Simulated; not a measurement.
**TaP: single-point calculation**

System: TaP (I4₁/amd, 4 atoms in the cell).
Method: DFT, PBE, plane waves, PAW, no spin polarisation.

The structure derives from an entry of the Crystallography Open Database. Figures and captions count atoms from 1; the log counts them from 0 in places.

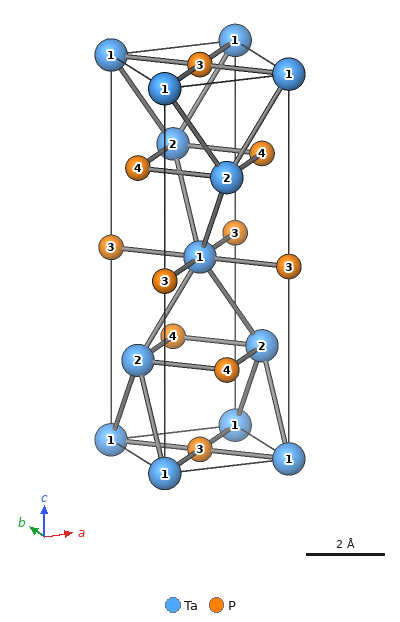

The input geometry (ball-and-stick view of the cell 2 times as large as that of the calculation, set on its symmetry axes, seen slightly off an axis; atoms are numbered from 1 in the order of the input). An atom can appear more than once, as a periodic image.

## Input file
```yaml
crystal:
  lattice:
    - [-1.747478626648, 1.747478626648, 5.170095420109]
    - [1.747478626648, -1.747478626648, 5.170095420109]
    - [1.747478626648, 1.747478626648, -5.170095420109]
  atoms:
    - { symbol: Ta, position: [6.845400812894e-35, 1.558853650461e-35, 8.404254463355e-35] }
    - { symbol: Ta, position: [0.75, 0.25, 0.5] }
    - { symbol: P, position: [0.5, 0.5, -2.373380411423e-35] }
    - { symbol: P, position: [0.25, 0.75, 0.5] }
basis:
  ecutwfc: 420
  ecutrho_ratio: 4
kpoints:
  mp_grid: { grid: [10, 10, 10], shift: [0.5, 0.5, 0.5] }
hamiltonian:
  xc: pbe
scf:
  occupations: { method: gaussian, width: 0.05 }
  mixing: { algorithm: broyden, beta: 0.3 }
output:
  forces: true
  stress: true
```

Run on 4 threads of Arm Neoverse V2, 24 GiB of memory available, shared host.

Launched with:
```bash
dft run input.yaml --threads 4 --pin off --max-ram 8192MiB --backend cpu --events-out ev --progress --plain --runs-dir out
```

## The program's output
```
basis.fft_grid_basis auto: the FFT boxes are laid along the combinations [[1, 0, 1], [0, 1, 1], [0, 0, 1]] of the cell's own vectors, 3.495, 3.495 and 5.730 Å long. The dense box has 24×24×40 points. Along the cell's own vectors, as sized, it would have 40×40×40, 2.78 times as many. Of the 16 symmetry operations that the crystal satisfies within crystal.symmetry.tolerance (time reversal apart; of a slab, those that keep its plane) the dense box along the cell's own vectors carries 16, and the one as laid loses 12 of those. basis.fft_grid_basis: typed keeps the cell's own vectors: state it where this run's energies or levels are differenced outside the engine with another run's, or held beside a run that keeps those vectors.
Engine: dft, aarch64-unknown-linux-gnu
Pseudopotentials: kind: paw
Pseudopotential: Ta, paw, valence charge 13, recommended cutoff 420 eV (normal), Ta.paw
Pseudopotential: P, paw, valence charge 5, recommended cutoff 420 eV (normal), P.paw
Functional definition: PBE
  parameter kappa = 0.804
  parameter beta = 0.06672455060314922
  exchange = pbe_x(kappa = kappa, mu = beta*pi^2/3)
  correlation = pbe_c(beta = beta)
Crystal: 4 atoms, lattice volume = 63.151 Å³
Basis set: ecut = 420 eV, 1225 PW (Γ), FFT grids on a1+a3, a2+a3, a3, exchange–correlation on 48×48×80 points (8 copies of the dense FFT grid, shifted against one another)
Bands: 22, of which v1, the nominal top of the filled ones, is band 18 counted from 1 (17 counted from 0)
Symmetry: 16 space group operations
Space group: I41/amd (ITA 141), of the structure as read, at distance tolerance 4.0e-5 Å
k-points: 99 of 1000
Non-local potential: Ta, projectors of the file, l = 0: 3, l = 1: 2, l = 2: 2, l = 3: 1
Non-local potential: P, projectors of the file, l = 0: 2, l = 1: 2, l = 2: 2
PAW form: soft (Blöchl's): semilocal exchange-correlation on the pseudo side does not see the compensation charge
PAW one-centre angular grid: Ta, 590 points (default); XC on 64 Gauss nodes
PAW one-centre angular grid: P, 110 points (default); XC on 64 Gauss nodes
Initial density: superposition of atomic densities (neutral atoms: chi_scale 0, normalization atom), corrected by the library's trained network
Initial wavefunctions: pseudopotential atomic-orbital guess
Functional: x = pbe(κ = 0.804, μ = 0.2195149727645171), c = pbe(β = 0.06672455060314922)
SCF iter   1: F=—  HF=-21376.966064 eV  |F-HF|=—  |Δ(HF+E_count)|=         —  Δρ=4.87e-3  dr2=1.35e-2  ethr=1.77e-3  ⟨swp⟩=5.7  Hψ=10843  notcnv=0
preconditioner: auto → Kerker (q_TF=auto, 2.484 Å⁻¹)  [metal: Δε(μ)=0.008 eV  Ē_g=6.775 eV  σ=0.050 eV  W_gap=0.09  n_scr=12 (ndim 8)  ℏωp=20.9 eV  f_vac=0.000  D(μ)=3.23/eV (n_scr^D=32)]
SCF iter   2: F=—  HF=-21376.965324 eV  |F-HF|=—  |Δ(HF+E_count)|=   7.39e-4  Δρ=3.64e-3  dr2=7.21e-3  ethr=3.75e-5  ⟨swp⟩=1.3  Hψ=3008  notcnv=0  κ⁻¹=1.0e0(r=1)
SCF iter   3: F=—  HF=-21376.964800 eV  |F-HF|=—  |Δ(HF+E_count)|=   5.24e-4  Δρ=9.13e-4  dr2=5.06e-4  ethr=2.00e-5  ⟨swp⟩=2.6  Hψ=3167  notcnv=0  κ⁻¹=4.2e-3(r=2)
SCF iter   4: F=—  HF=-21376.964727 eV  |F-HF|=—  |Δ(HF+E_count)|=   7.23e-5  Δρ=3.76e-4  dr2=6.50e-5  ethr=1.41e-6  ⟨swp⟩=2.0  Hψ=3165  notcnv=0  κ⁻¹=2.8e-4(r=3)
SCF iter   5: F=—  HF=-21376.964726 eV  |F-HF|=—  |Δ(HF+E_count)|=   1.12e-6  Δρ=1.88e-4  dr2=1.16e-5  ethr=1.81e-7  ⟨swp⟩=2.4  Hψ=2924  notcnv=0  κ⁻¹=7.4e-5(r=4)
SCF iter   6: F=—  HF=-21376.964730 eV  |F-HF|=—  |Δ(HF+E_count)|=   3.27e-6  Δρ=2.99e-5  dr2=1.82e-7  ethr=3.23e-8  ⟨swp⟩=3.0  Hψ=4010  notcnv=0  κ⁻¹=1.2e-6(r=5)
SCF iter   7: F=—  HF=-21376.964730 eV  |F-HF|=—  |Δ(HF+E_count)|=   1.55e-8  Δρ=2.07e-5  dr2=1.05e-7  ethr=2.78e-10  ⟨swp⟩=4.0  Hψ=7094  notcnv=0  κ⁻¹=1.1e-6(r=6)
SCF iter   8: F=-21376.964730 eV  HF=-21376.964730 eV  |F-HF|=4.72e-9  |Δ(HF+E_count)|=   6.04e-9  Δρ=3.20e-6  dr2=5.36e-9  ethr=2.78e-10  ⟨swp⟩=4.0  Hψ=7166  notcnv=0
SCF 1 converged in 8 iterations: F = -21376.964730 eV  dr2 = 5.36e-9
  greatest PAW one-centre occupation: 0.999 electrons in one spin orbital (limit 2), on the Ta atom at site 1 (counted from 0), in its partial waves of l = 0
```

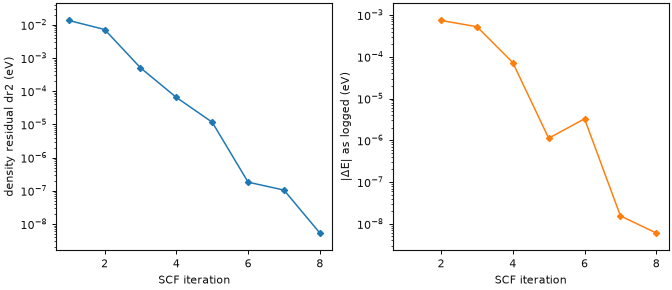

Convergence of the self-consistent field: density residual dr2 and size of the energy change against the SCF iteration. The residual falls at every step.

```
SCF converged after 8 iterations
Stability not checked: this state was not tested for a lower state beside it, because the mixer in use, unlike msr1, does not test its closes by its own steps (another_mixer; see scf.mixing.algorithm and scf.lower_state_search)
Free energy (F): -21376.964730 eV
Harris-Foulkes:  -21376.964730 eV  (|F-HF|=4.72e-9)
Internal energy: -21376.960751 eV  (E = F + TS)
E sigma→0 (E₀):  -21376.962740 eV
Entropy (-TS):   -0.003978 eV (-0.995 meV/atom)
Fermi energy:    16.242936 eV
--- Per-component energies (eV) ---
  E_band       = -202.556864
  E_kinetic    = 879.776574
  E_local      = -1394.470756  (includes V_loc(G=0)·N_el)
  E_nonlocal   = 96.750256
  E_hartree    = 495.800971
  E_xc         = -563.179470
  E_vxc        = -534.121760  (∫ρ·V_xc dr)
  E_paw        = -17932.564838  (= ΣΔE_a)
  E_vpaw       = -242.092727  (= ΣTr[D̂ρ^β])
  E_aug_tail   = 0.000295  (compensation charges beyond the density's cutoff)
  E_ewald      = -2959.073784
  E_smearing   = -0.003978  (= −TS)
  E_closure    = -0.000000  (closes the sum)
  Σ components = -21376.964730   (vs F -21376.964730, Δ=0.00e0)
--- Forces (eV/Å), atoms counted from 1 ---
  atom   1  Ta     0.00000000    -0.00000000     0.00000000
  atom   2  Ta     0.00000000    -0.00000000     0.00000000
  atom   3  P      0.00000000    -0.00000000     0.00000000
  atom   4  P      0.00000000    -0.00000000     0.00000000
  max |Σ_I F_I| component: 9.71e-17 eV/Å
--- Stress (GPa, compression-positive) ---
        2.079382       0.000000       0.000000
        0.000000       2.079382       0.000000
        0.000000      -0.000000       2.199334
  P = ⅓ Tr σ = 2.1194 GPa (21.194 kbar)
```

## Key numbers

```json
{"quantity": "outcome", "value": "converged"}
{"quantity": "space group (tolerance 0.01 Å)", "value": "I4₁/amd (141)"}
{"quantity": "electrons treated", "value": "36"}
{"quantity": "free energy", "value": "−21376.9647 eV"}
{"quantity": "Fermi energy", "value": "16.243 eV"}
{"quantity": "pressure", "value": "2.12 GPa"}
{"quantity": "largest force (length of the vector)", "value": "under 0.001 eV/Å"}
{"quantity": "wall time", "value": "2.1 s (CPU time 7.6 s)"}
{"quantity": "peak memory", "value": "0.38 GiB"}
```

## Notes

Settings chosen away from the usual ones: kpoints.mp_grid.shift = [0.5, 0.5, 0.5], scf.mixing.algorithm = "broyden", scf.mixing.beta = 0.3. Spin–orbit coupling is left out, which matters for Ta.
